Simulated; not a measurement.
# Rb2As: one candidate of a structure search

Aim: relax a trial structure of Rb2As and see where it ends.

Method: DFT PBE+D3(BJ), scalar-relativistic, plane waves, PAW.

2 further runs of the same task are left out: 1 that didn't finish, 1 set aside as unsound or not needed.

**1. The system as given**

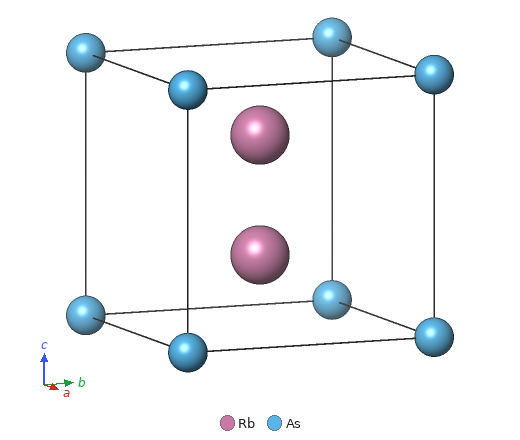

Start, viewed slightly off an axis; rubidium pink, arsenic blue. Atoms on the faces are drawn again on the opposite ones.

Structure file:

```
CELL_PARAMETERS angstrom
7.12371 0.00000 0.00000
0.00000 7.12371 0.00000
0.00000 0.00000 7.09784
ATOMIC_POSITIONS crystal
Rb 0.50000 0.50000 0.72824
Rb 0.50000 0.50000 0.27176
As 0.00000 0.00000 0.00000
```

The cell is invented: sheets of the CeSi2 type stacked in turn (P4/mmm, No. 123). The dimensions are guesses.

**2. Probe: one point on a coarse mesh**

The input, input.yaml:

```yaml
crystal:
  lattice:
    - [7.1237106, 0.0, 0.0]
    - [0.0, 7.1237106, 0.0]
    - [0.0, 0.0, 7.09783504]
  atoms:
    - { symbol: Rb, position: [0.5, 0.5, 0.72823861] }
    - { symbol: Rb, position: [0.5, 0.5, 0.27176139] }
    - { symbol: As, position: [0.0, 0.0, 0.0] }
basis:
  ecutwfc: 420
kpoints:
  mp_grid: { grid: [4, 4, 4] }
hamiltonian:
  xc: pbe
  dispersion: d3bj
scf:
  occupations: { method: gaussian, width: 0.1 }
  lower_state_search: "off"
output:
  forces: true
  stress: true
  eigenvalues: true
```

Launch:

```
dft run input.yaml --threads 1 --pin off --max-ram 2048MiB --backend cpu --events-out ev --progress --plain --runs-dir out
```

What it wrote, shortened:

```text
Warning: RAYON_NUM_THREADS=1 ignored (pool sized by the plan → 1); use --threads N
[...]
Pseudopotentials: kind: paw
Pseudopotential: Rb, paw, valence charge 9, recommended cutoff 420 eV (normal), Rb.paw
Pseudopotential: As, paw, valence charge 15, recommended cutoff 420 eV (normal), As.paw
Functional definition: PBE
[...]
Crystal: 3 atoms, lattice volume = 360.196 Å³
Basis set: ecut = 420 eV, 7043 PW (Γ), exchange–correlation on 96×96×96 points (8 copies of the dense FFT grid, shifted against one another)
Bands: 21, of which v1, the nominal top of the filled ones, is band 17 counted from 1 (16 counted from 0)
Symmetry: 16 space group operations
Space group: P4/mmm (ITA 123), of the structure as read, at distance tolerance 7.1e-5 Å
[...]
SCF iter  10: F=-11387.467630 eV  HF=-11387.467630 eV  |F-HF|=3.79e-9  |Δ(HF+E_count)|=   2.39e-8  Δρ=1.15e-6  dr2=1.59e-8  ethr=3.03e-10  ⟨swp⟩=6.9  Hψ=1669  notcnv=0
[...]
SCF converged after 10 iterations
Free energy (F): -11387.467630 eV
[...]
E sigma→0 (E₀):  -11387.435239 eV
Entropy (-TS):   -0.064782 eV (-21.594 meV/atom)
Fermi energy:    -0.088805 eV
[...]
--- Forces (eV/Å), atoms counted from 1 ---
  atom   1  Rb     0.00000000     0.00000000     0.84028033
  atom   2  Rb     0.00000000     0.00000000    -0.84028033
  atom   3  As     0.00000000     0.00000000     0.00000000
[...]
--- Stress (GPa, compression-positive) ---
       -1.865431       0.000000       0.000000
        0.000000      -1.865431       0.000000
        0.000000       0.000000       1.393302
  P = ⅓ Tr σ = -0.7792 GPa (-7.792 kbar)
--- Band table (eV; the first three rows and the last of 18) ---
[... band rows left out ...]
[...]
```

Wall time 5.9 s (1 thread of Intel Xeon Platinum 8375C at 2.90GHz (Ice Lake), shared host); peak memory 0.56 GiB.

From the probe: pressure -0.8 GPa, largest force 0.84 eV/Å, gap on this mesh none (metal). A guess like this is first relaxed loosely on the coarse mesh.

**3. Rough relaxation on the coarse mesh**

input.yaml, as its differences from that of step 2:

```diff
@@ -23 +23,6 @@
   eigenvalues: true
+relax:
+  adjacent_minimum: "off"
+  f_tol: 0.04
+  max_steps: 70
+  cell: { stress_tol: 0.4 }
```

Launch:

```
dft run input.yaml --threads 1 --pin off --max-ram 2048MiB --backend cpu --events-out ev --progress --plain --runs-dir out
```

What it wrote:

```text
Warning: RAYON_NUM_THREADS=1 ignored (pool sized by the plan → 1); use --threads N
Engine: dft, x86_64-unknown-linux-gnu
Pseudopotentials: kind: paw
Pseudopotential: Rb, paw, valence charge 9, recommended cutoff 420 eV (normal), Rb.paw
Pseudopotential: As, paw, valence charge 15, recommended cutoff 420 eV (normal), As.paw
Functional definition: PBE
  parameter kappa = 0.804
  parameter beta = 0.06672455060314922
  exchange = pbe_x(kappa = kappa, mu = beta*pi^2/3)
  correlation = pbe_c(beta = beta)
Crystal: 3 atoms, lattice volume = 360.196 Å³
Basis set: ecut = 420 eV, 7043 PW (Γ), exchange–correlation on 96×96×96 points (8 copies of the dense FFT grid, shifted against one another)
Bands: 21, of which v1, the nominal top of the filled ones, is band 17 counted from 1 (16 counted from 0)
Symmetry: 16 space group operations
Space group: P4/mmm (ITA 123), of the structure as read, at distance tolerance 7.1e-5 Å
k-points: 18 of 64
Non-local potential: Rb, projectors of the file, l = 0: 3, l = 1: 2, l = 2: 2
Non-local potential: As, projectors of the file, l = 0: 2, l = 1: 2, l = 2: 3, l = 3: 1
PAW form: soft (Blöchl's): semilocal exchange-correlation on the pseudo side does not see the compensation charge
PAW one-centre angular grid: Rb, 110 points (default); XC on 64 Gauss nodes
PAW one-centre angular grid: As, 590 points (default); XC on 64 Gauss nodes
Initial density: superposition of atomic densities (neutral atoms: chi_scale 0, normalization atom), corrected by the library's trained network
Initial wavefunctions: pseudopotential atomic-orbital guess
Functional: x = pbe(κ = 0.804, μ = 0.2195149727645171), c = pbe(β = 0.06672455060314922)
SCF iter   1: F=—  HF=-11387.698631 eV  |F-HF|=—  |Δ(HF+E_count)|=         —  Δρ=8.40e-3  dr2=1.78e0  ethr=1.77e-3  ⟨swp⟩=8.6  Hψ=2056  notcnv=0
preconditioner: auto → LDOS  [metal: Δε(μ)=0.011 eV  Ē_g=2.062 eV  σ=0.100 eV  W_gap=0.06  n_scr=32 (ndim 8)  ℏωp=4.4 eV  f_vac=0.357  D(μ)=14.71/eV (n_scr^D=122)  β→1.0]
SCF iter   2: F=—  HF=-11387.498949 eV  |F-HF|=—  |Δ(HF+E_count)|=   2.00e-1  Δρ=5.23e-3  dr2=3.90e-1  ethr=1.77e-3  ⟨swp⟩=3.5  Hψ=739  notcnv=0
SCF iter   3: F=—  HF=-11387.471647 eV  |F-HF|=—  |Δ(HF+E_count)|=   2.73e-2  Δρ=2.91e-3  dr2=5.68e-2  ethr=1.18e-3  ⟨swp⟩=3.2  Hψ=553  notcnv=0
SCF iter   4: F=—  HF=-11387.466233 eV  |F-HF|=—  |Δ(HF+E_count)|=   5.41e-3  Δρ=4.95e-4  dr2=3.30e-3  ethr=1.72e-4  ⟨swp⟩=1.1  Hψ=406  notcnv=0
SCF iter   5: F=—  HF=-11387.467080 eV  |F-HF|=—  |Δ(HF+E_count)|=   8.47e-4  Δρ=1.50e-4  dr2=2.84e-4  ethr=1.00e-5  ⟨swp⟩=2.0  Hψ=418  notcnv=0
SCF iter   6: F=—  HF=-11387.467513 eV  |F-HF|=—  |Δ(HF+E_count)|=   4.33e-4  Δρ=6.56e-5  dr2=5.51e-5  ethr=8.59e-7  ⟨swp⟩=2.0  Hψ=454  notcnv=0
SCF iter   7: F=—  HF=-11387.467626 eV  |F-HF|=—  |Δ(HF+E_count)|=   1.12e-4  Δρ=2.40e-5  dr2=5.36e-6  ethr=1.67e-7  ⟨swp⟩=2.0  Hψ=560  notcnv=0
SCF iter   8: F=—  HF=-11387.467629 eV  |F-HF|=—  |Δ(HF+E_count)|=   3.78e-6  Δρ=8.30e-6  dr2=7.41e-7  ethr=1.62e-8  ⟨swp⟩=2.0  Hψ=562  notcnv=0
SCF iter   9: F=—  HF=-11387.467630 eV  |F-HF|=—  |Δ(HF+E_count)|=   4.32e-7  Δρ=4.06e-6  dr2=2.62e-7  ethr=2.25e-9  ⟨swp⟩=2.0  Hψ=560  notcnv=0
SCF iter  10: F=-11387.467630 eV  HF=-11387.467630 eV  |F-HF|=3.77e-9  |Δ(HF+E_count)|=   2.40e-8  Δρ=1.15e-6  dr2=1.59e-8  ethr=3.03e-10  ⟨swp⟩=6.9  Hψ=1668  notcnv=0
SCF 1 converged in 10 iterations: F = -11387.467630 eV  dr2 = 1.59e-8
relax step   1: F+E_penalty+E_count = -11387.46762975 eV  Δ(F+E_penalty+E_count) = +0.000e0 eV  max|allowed force component| = 8.403e-1 eV/Å  Δτ_max = 0.0000 Å  P = -0.779 GPa  Ω = 360.196 Å³  (10 SCF iters, dr2 threshold 1.00e-7 eV, accepted)
Crystal: 3 atoms, lattice volume = 345.648 Å³
Basis set: ecut = 420 eV, 6757 PW (Γ), exchange–correlation on 96×96×96 points (8 copies of the dense FFT grid, shifted against one another)
Initial density: handed on by an earlier stage of this run
Initial wavefunctions: those handed on with the density
iter 1 solved again at ethr=6.80e-5 eV; its pass at ethr=3.10e-3 eV (dr2=2.24e-2 eV) is discarded
SCF iter   1: F=—  HF=-11387.860230 eV  |F-HF|=—  |Δ(HF+E_count)|=         —  Δρ=1.89e-3  dr2=2.23e-2  ethr=6.80e-5  ⟨swp⟩=1.6  Hψ=2346  notcnv=0
preconditioner: auto → LDOS  [metal: Δε(μ)=0.003 eV  Ē_g=1.639 eV  σ=0.100 eV  W_gap=0.02  n_scr=32 (ndim 8)  ℏωp=4.5 eV  f_vac=0.299  D(μ)=12.31/eV (n_scr^D=88)  β→1.0]
SCF iter   2: F=—  HF=-11387.862444 eV  |F-HF|=—  |Δ(HF+E_count)|=   2.21e-3  Δρ=2.88e-3  dr2=4.03e-2  ethr=6.75e-5  ⟨swp⟩=2.1  Hψ=566  notcnv=0
SCF iter   3: F=—  HF=-11387.857477 eV  |F-HF|=—  |Δ(HF+E_count)|=   4.97e-3  Δρ=7.16e-4  dr2=2.71e-3  ethr=6.75e-5  ⟨swp⟩=1.6  Hψ=391  notcnv=0
SCF iter   4: F=—  HF=-11387.857351 eV  |F-HF|=—  |Δ(HF+E_count)|=   1.25e-4  Δρ=1.53e-4  dr2=1.25e-4  ethr=8.20e-6  ⟨swp⟩=2.7  Hψ=668  notcnv=0
SCF iter   5: F=—  HF=-11387.857424 eV  |F-HF|=—  |Δ(HF+E_count)|=   7.29e-5  Δρ=5.41e-5  dr2=2.53e-5  ethr=3.80e-7  ⟨swp⟩=2.0  Hψ=680  notcnv=0
SCF iter   6: F=—  HF=-11387.857428 eV  |F-HF|=—  |Δ(HF+E_count)|=   3.81e-6  Δρ=1.87e-5  dr2=2.05e-6  ethr=7.67e-8  ⟨swp⟩=2.1  Hψ=468  notcnv=0
SCF iter   7: F=-11387.857430 eV  HF=-11387.857430 eV  |F-HF|=1.56e-7  |Δ(HF+E_count)|=   1.86e-6  Δρ=4.41e-6  dr2=1.68e-7  ethr=9.09e-10  ⟨swp⟩=5.8  Hψ=2003  notcnv=0
SCF 2 converged in 7 iterations: F = -11387.857430 eV  dr2 = 1.68e-7
relax step   2: F+E_penalty+E_count = -11387.85742986 eV  Δ(F+E_penalty+E_count) = -3.898e-1 eV  max|allowed force component| = 6.608e-1 eV/Å  Δτ_max = 0.0318 Å  P = -1.011 GPa  Ω = 345.648 Å³  energy of the carried Pulay correction = +1.213e-4 eV  (7 SCF iters, dr2 threshold 3.00e-7 eV, accepted)
Crystal: 3 atoms, lattice volume = 317.420 Å³
Basis set: ecut = 420 eV, 6229 PW (Γ), exchange–correlation on 96×96×96 points (8 copies of the dense FFT grid, shifted against one another)
iter 1 solved again at ethr=2.50e-4 eV; its pass at ethr=3.10e-3 eV (dr2=8.26e-2 eV) is discarded
SCF iter   1: F=—  HF=-11388.481409 eV  |F-HF|=—  |Δ(HF+E_count)|=         —  Δρ=3.24e-3  dr2=8.40e-2  ethr=2.50e-4  ⟨swp⟩=1.5  Hψ=2736  notcnv=0
preconditioner: auto → LDOS  [metal: Δε(μ)=0.024 eV  Ē_g=1.776 eV  σ=0.100 eV  W_gap=0.13  n_scr=28 (ndim 8)  ℏωp=4.7 eV  f_vac=0.269  D(μ)=10.76/eV (n_scr^D=80)  β→1.0]
SCF iter   2: F=—  HF=-11388.472648 eV  |F-HF|=—  |Δ(HF+E_count)|=   8.76e-3  Δρ=3.41e-3  dr2=5.16e-2  ethr=2.50e-4  ⟨swp⟩=2.7  Hψ=647  notcnv=0
SCF iter   3: F=—  HF=-11388.464286 eV  |F-HF|=—  |Δ(HF+E_count)|=   8.36e-3  Δρ=8.36e-4  dr2=3.38e-3  ethr=1.56e-4  ⟨swp⟩=2.0  Hψ=601  notcnv=0
SCF iter   4: F=—  HF=-11388.464194 eV  |F-HF|=—  |Δ(HF+E_count)|=   9.20e-5  Δρ=2.48e-4  dr2=4.51e-4  ethr=1.02e-5  ⟨swp⟩=2.2  Hψ=671  notcnv=0
SCF iter   5: F=—  HF=-11388.464276 eV  |F-HF|=—  |Δ(HF+E_count)|=   8.23e-5  Δρ=1.12e-4  dr2=1.14e-4  ethr=1.37e-6  ⟨swp⟩=2.3  Hψ=693  notcnv=0
SCF iter   6: F=—  HF=-11388.464398 eV  |F-HF|=—  |Δ(HF+E_count)|=   1.21e-4  Δρ=3.31e-5  dr2=8.73e-6  ethr=3.45e-7  ⟨swp⟩=2.0  Hψ=431  notcnv=0
SCF iter   7: F=—  HF=-11388.464404 eV  |F-HF|=—  |Δ(HF+E_count)|=   6.40e-6  Δρ=1.16e-5  dr2=6.47e-7  ethr=2.64e-8  ⟨swp⟩=2.1  Hψ=687  notcnv=0
SCF iter   8: F=-11388.464404 eV  HF=-11388.464404 eV  |F-HF|=6.21e-9  |Δ(HF+E_count)|=   1.88e-7  Δρ=3.07e-6  dr2=1.05e-7  ethr=9.09e-10  ⟨swp⟩=8.6  Hψ=1898  notcnv=0
SCF 3 converged in 8 iterations: F = -11388.464404 eV  dr2 = 1.05e-7
relax step   3: F+E_penalty+E_count = -11388.46440427 eV  Δ(F+E_penalty+E_count) = -6.070e-1 eV  max|allowed force component| = 3.491e-1 eV/Å  Δτ_max = 0.1021 Å  P = -1.323 GPa  Ω = 317.420 Å³  energy of the carried Pulay correction = +3.714e-4 eV  (8 SCF iters, dr2 threshold 3.00e-7 eV, accepted)
[... from here on, the SCF cycles and remarks between the steps are left out ...]
relax step   4: F+E_penalty+E_count = -11389.03936094 eV  Δ(F+E_penalty+E_count) = -5.750e-1 eV  max|allowed force component| = 1.978e-1 eV/Å  Δτ_max = 0.0750 Å  P = -1.592 GPa  Ω = 287.642 Å³  energy of the carried Pulay correction = +6.591e-4 eV  (8 SCF iters, dr2 threshold 3.00e-7 eV, accepted)
relax step   5: F+E_penalty+E_count = -11389.62082117 eV  Δ(F+E_penalty+E_count) = -5.815e-1 eV  max|allowed force component| = 1.230e-1 eV/Å  Δτ_max = 0.0501 Å  P = -1.800 GPa  Ω = 258.402 Å³  energy of the carried Pulay correction = +9.686e-4 eV  (8 SCF iters, dr2 threshold 3.00e-7 eV, accepted)
relax step   6: F+E_penalty+E_count = -11390.20157170 eV  Δ(F+E_penalty+E_count) = -5.808e-1 eV  max|allowed force component| = 5.682e-2 eV/Å  Δτ_max = 0.0389 Å  P = -1.887 GPa  Ω = 230.091 Å³  energy of the carried Pulay correction = +1.298e-3 eV  (7 SCF iters, dr2 threshold 3.00e-7 eV, accepted)
relax step   7: F+E_penalty+E_count = -11390.76905448 eV  Δ(F+E_penalty+E_count) = -5.675e-1 eV  max|allowed force component| = 3.835e-2 eV/Å  Δτ_max = 0.0247 Å  P = -2.036 GPa  Ω = 202.904 Å³  energy of the carried Pulay correction = +1.644e-3 eV  (7 SCF iters, dr2 threshold 3.00e-7 eV, accepted)
relax step   8: F+E_penalty+E_count = -11391.28533210 eV  Δ(F+E_penalty+E_count) = -5.163e-1 eV  max|allowed force component| = 4.314e-2 eV/Å  Δτ_max = 0.0196 Å  P = -1.751 GPa  Ω = 176.484 Å³  energy of the carried Pulay correction = +2.013e-3 eV  (7 SCF iters, dr2 threshold 3.00e-7 eV, accepted)
relax step   9: F+E_penalty+E_count = -11391.64339113 eV  Δ(F+E_penalty+E_count) = -3.581e-1 eV  max|allowed force component| = 1.355e-1 eV/Å  Δτ_max = 0.0057 Å  P = -0.915 GPa  Ω = 152.275 Å³  energy of the carried Pulay correction = +2.380e-3 eV  (8 SCF iters, dr2 threshold 3.00e-7 eV, accepted)
relax step  10: F+E_penalty+E_count = -11391.76618756 eV  Δ(F+E_penalty+E_count) = -1.228e-1 eV  max|allowed force component| = 2.404e-1 eV/Å  Δτ_max = 0.0426 Å  P = +0.616 GPa  Ω = 130.825 Å³  energy of the carried Pulay correction = +2.730e-3 eV  (8 SCF iters, dr2 threshold 3.00e-7 eV, accepted)
relax step  11: F+E_penalty+E_count = -11391.71665707 eV  Δ(F+E_penalty+E_count) = +4.953e-2 eV  max|allowed force component| = 4.500e-1 eV/Å  Δτ_max = 0.1950 Å  P = -0.766 GPa  Ω = 131.112 Å³  energy of the carried Pulay correction = +2.726e-3 eV  (8 SCF iters, dr2 threshold 3.00e-7 eV, rejected (line search))
relax step  12: F+E_penalty+E_count = -11391.78374304 eV  Δ(F+E_penalty+E_count) = -1.756e-2 eV  max|allowed force component| = 1.697e-2 eV/Å  Δτ_max = 0.0647 Å  P = +0.015 GPa  Ω = 131.662 Å³  energy of the carried Pulay correction = +2.716e-3 eV  (8 SCF iters, accepted)
Basis set: ecut = 420 eV, 2561 PW (Γ), exchange–correlation on 60×60×108 points (8 copies of the dense FFT grid, shifted against one another)
Initial wavefunctions: pseudopotential atomic-orbital guess (no wavefunctions were taken with the density)
iter 1 solved again at ethr=1.68e-7 eV; its pass at ethr=3.10e-3 eV (dr2=5.53e-5 eV) is discarded
SCF iter   1: F=—  HF=-11391.783199 eV  |F-HF|=—  |Δ(HF+E_count)|=         —  Δρ=6.77e-5  dr2=7.51e-7  ethr=1.68e-7  ⟨swp⟩=3.7  Hψ=3018  notcnv=0
preconditioner: auto → LDOS  [insulator: Δε(μ)=0.491 eV  Ē_g=11.318 eV  σ=0.100 eV  W_gap=0.77  n_scr=20 (ndim 8)  ℏωp=14.1 eV  f_vac=0.192  D(μ)=0.70/eV (n_scr^D=2)  ε∞_Penn≈2.6  β→1.0]
SCF iter   2: F=—  HF=-11391.783232 eV  |F-HF|=—  |Δ(HF+E_count)|=   3.38e-5  Δρ=1.39e-5  dr2=3.31e-7  ethr=2.28e-9  ⟨swp⟩=2.0  Hψ=673  notcnv=0
SCF iter   3: F=—  HF=-11391.783231 eV  |F-HF|=—  |Δ(HF+E_count)|=   1.01e-6  Δρ=6.75e-6  dr2=1.28e-7  ethr=1.00e-9  ⟨swp⟩=2.0  Hψ=673  notcnv=0
SCF iter   4: F=—  HF=-11391.783231 eV  |F-HF|=—  |Δ(HF+E_count)|=   2.67e-8  Δρ=1.52e-6  dr2=7.45e-9  ethr=3.87e-10  ⟨swp⟩=2.0  Hψ=673  notcnv=0
SCF iter   5: F=-11391.783231 eV  HF=-11391.783231 eV  |F-HF|=3.75e-10  |Δ(HF+E_count)|=   2.24e-9  Δρ=5.36e-7  dr2=3.73e-10  ethr=5.82e-12  ⟨swp⟩=5.4  Hψ=1489  notcnv=0
SCF 13 converged in 5 iterations: F = -11391.783231 eV  dr2 = 3.73e-10
relax step  13: F+E_penalty+E_count = -11391.78323149 eV  Δ(F+E_penalty+E_count) = +5.115e-4 eV  max|allowed force component| = 1.701e-2 eV/Å  Δτ_max = 0.0000 Å  P = +0.015 GPa  Ω = 131.662 Å³  stress off target by 1.62e-1 GPa  SCF on the basis re-selected at this cell (its energy is not comparable with the rows above)  (5 SCF iters)
basis re-selected at this cell: Δ(F+E_penalty+E_count) = +5.115e-4 eV, ΔP = +0.000 GPa vs the last step (what re-selecting the basis moved, of the pressure what is left beyond the Pulay correction that the steps carried, after the strain that the cell walked since its last selection, with what the two solves' SCF thresholds leave and, on support functions, any second-order correction that the steps lacked; it is no measure of the basis error at this ecutwfc). The dense FFT grid was sized anew with the basis: this SCF ran on 30×30×54 points, the steps before it on 48×48×48, so part of this shift can come from that change (see relax.cell in the input reference). This SCF's stress stands 1.62e-1 GPa from its target on what of the cell is left free (relax.cell.stress_tol is 4.00e-1 GPa) and its largest allowed force component is 1.70e-2 eV/Å (relax.f_tol is 4.00e-2 eV/Å): within both
SCF converged after 5 iterations
Free energy (F): -11391.783231 eV
Harris-Foulkes:  -11391.783231 eV  (|F-HF|=3.75e-10)
Internal energy: -11391.779708 eV  (E = F + TS)
E sigma→0 (E₀):  -11391.781470 eV
Entropy (-TS):   -0.003523 eV (-1.174 meV/atom)
Fermi energy:    4.351926 eV
--- Per-component energies (eV) ---
  E_band       = -465.987652
  E_kinetic    = 487.814293
  E_local      = -4010.648583  (includes V_loc(G=0)·N_el)
  E_nonlocal   = -324.136423
  E_hartree    = 1787.471159
  E_xc         = -340.125125
  E_vxc        = -352.725356  (∫ρ·V_xc dr)
  E_paw        = -7070.779371  (= ΣΔE_a)
  E_vpaw       = 158.766879  (= ΣTr[D̂ρ^β])
  E_aug_tail   = 0.000006  (compensation charges beyond the density's cutoff)
  E_ewald      = -1920.750427
  E_disp       = -0.625238  (pairwise vdW)
  E_smearing   = -0.003523  (= −TS)
  E_closure    = -0.000000  (closes the sum)
  Σ components = -11391.783231   (vs F -11391.783231, Δ=0.00e0)
--- Forces (eV/Å), atoms counted from 1 ---
  atom   1  Rb    -0.00000000     0.00000000     0.01700633
  atom   2  Rb    -0.00000000     0.00000000    -0.01700633
  atom   3  As     0.00000000    -0.00000000     0.00000000
  max |Σ_I F_I| component: 3.47e-18 eV/Å
--- Stress (GPa, compression-positive) ---
       -0.059177       0.000000       0.000000
        0.000000      -0.059177       0.000000
        0.000000       0.000000       0.162389
  P = ⅓ Tr σ = 0.0147 GPa (0.147 kbar)
--- Band table (eV; the first three rows and the last of 18) ---
  k-point 0: bands = ["-29.8485", "-29.8440", "-29.7771", "-29.7771", "-29.7505", "-23.0334", "-22.9894", "-7.6777", "-6.9924", "-6.9924", "-6.9747", "-6.9197", "-6.9197", "-4.5474", "3.1423", "4.2087", "5.1948", "5.1948", "7.6224", "7.8101", "8.9290"]
  k-point 1: bands = ["-29.8485", "-29.8440", "-29.7771", "-29.7771", "-29.7505", "-23.0280", "-22.9949", "-7.6016", "-7.0722", "-6.9838", "-6.9838", "-6.9286", "-6.9286", "-4.5294", "2.8836", "4.7905", "5.2013", "5.2013", "7.5498", "7.7238", "8.6826"]
  k-point 2: bands = ["-29.8485", "-29.8440", "-29.7771", "-29.7771", "-29.7505", "-23.0193", "-23.0036", "-7.4799", "-7.2148", "-6.9706", "-6.9706", "-6.9420", "-6.9420", "-4.5119", "2.7170", "5.2077", "5.2077", "5.5199", "6.8158", "7.8882", "8.3963"]
  k-point 17: bands = ["-29.8489", "-29.8428", "-29.7773", "-29.7773", "-29.7500", "-22.9794", "-22.9652", "-7.2789", "-7.2789", "-7.2545", "-7.2325", "-7.2325", "-7.1245", "-4.2029", "3.3670", "3.3670", "3.7586", "7.6044", "7.6044", "8.4539", "8.4579"]
--- Relaxed structure (12 steps of the walk, 11 accepted, 1 SCFs on fresh bases) ---
  F+E_penalty+E_count = -11391.78323149 eV   max|allowed force component| = 1.701e-2 eV/Å   (the final SCF, on the basis selected at the relaxed cell)
  cell:  # Å, volume = 131.6621 Å³
    - [4.120028687476746, 9.641337342109299e-35, 0.0]
    - [-9.159270475003835e-33, 4.120028687476746, 0.0]
    - [0.0, 0.0, 7.756402762274499]
  atoms:
    - { symbol: Rb, position: [0.5, 0.5, 0.7605528979625478] }
    - { symbol: Rb, position: [0.5, 0.5, 0.23944710203745215] }
    - { symbol: As, position: [1.0032700729026688e-36, -7.348513253278313e-37, 3.2586903212049605e-19] }
```

Run time: 89 s. Hardware: 1 thread of Intel Xeon Platinum 8375C at 2.90GHz (Ice Lake), shared host; peak memory 0.6 GiB.

The steps of the relaxation:

| step | energy from step 1 (eV/cell) | largest force component (eV/Å) | pressure (GPa) | volume (Å³) |
| --- | --- | --- | --- | --- |
| 1 | 0.0000 | 0.8403 | -0.78 | 360.20 |
| 2 | -0.3898 | 0.6608 | -1.01 | 345.65 |
| 3 | -0.9968 | 0.3491 | -1.32 | 317.42 |
| 4 | -1.5717 | 0.1978 | -1.59 | 287.64 |
| 5 | -2.1532 | 0.1230 | -1.80 | 258.40 |
| 6 | -2.7339 | 0.0568 | -1.89 | 230.09 |
| 7 | -3.3014 | 0.0383 | -2.04 | 202.90 |
| 8 | -3.8177 | 0.0431 | -1.75 | 176.48 |
| 9 | -4.1758 | 0.1355 | -0.91 | 152.28 |
| 10 | -4.2986 | 0.2404 | 0.62 | 130.83 |
| 11 | -4.2490 | 0.4500 | -0.77 | 131.11 |
| 12 | -4.3161 | 0.0170 | 0.01 | 131.66 |
| 13 | -4.3156 | 0.0170 | 0.01 | 131.66 |

Step 1 is the start. Step 13 repeats the geometry before it on a plane-wave basis chosen anew for that cell, so its energy need not be comparable with the rows above. Step 11 was tried and not accepted.

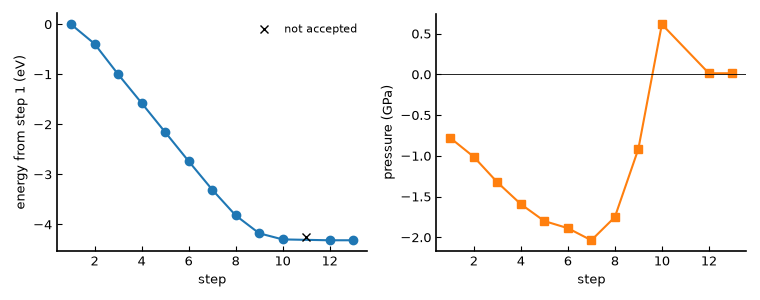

Energy and pressure along the relaxation.

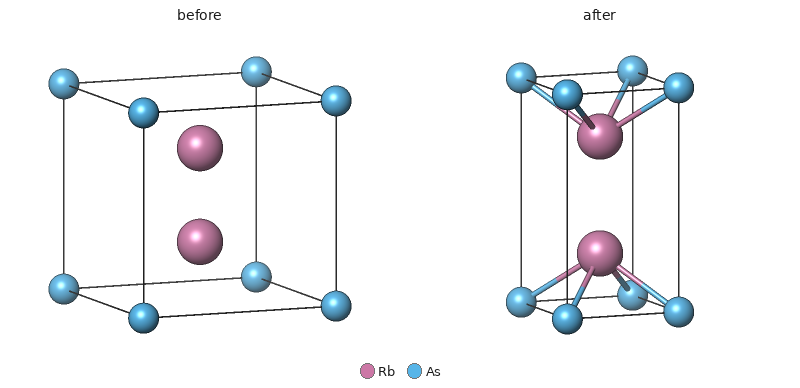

Before and after, at one scale.

|  | before | after | change |
| --- | --- | --- | --- |
| a (Å) | 7.124 | 4.120 | -42.2 % |
| b (Å) | 7.124 | 4.120 | -42.2 % |
| c (Å) | 7.098 | 7.756 | +9.3 % |
| volume (Å³/atom) | 120.07 | 43.89 | -63.4 % |
| shortest distance (Å) | 3.240 | 3.455 | +6.6 % |
| space group (0.01 Å) | P4/mmm | P4/mmm | same |

The run keeps the 16 symmetry operations of the start, so it could not have lowered the symmetry.

[end of part 1 of 2]
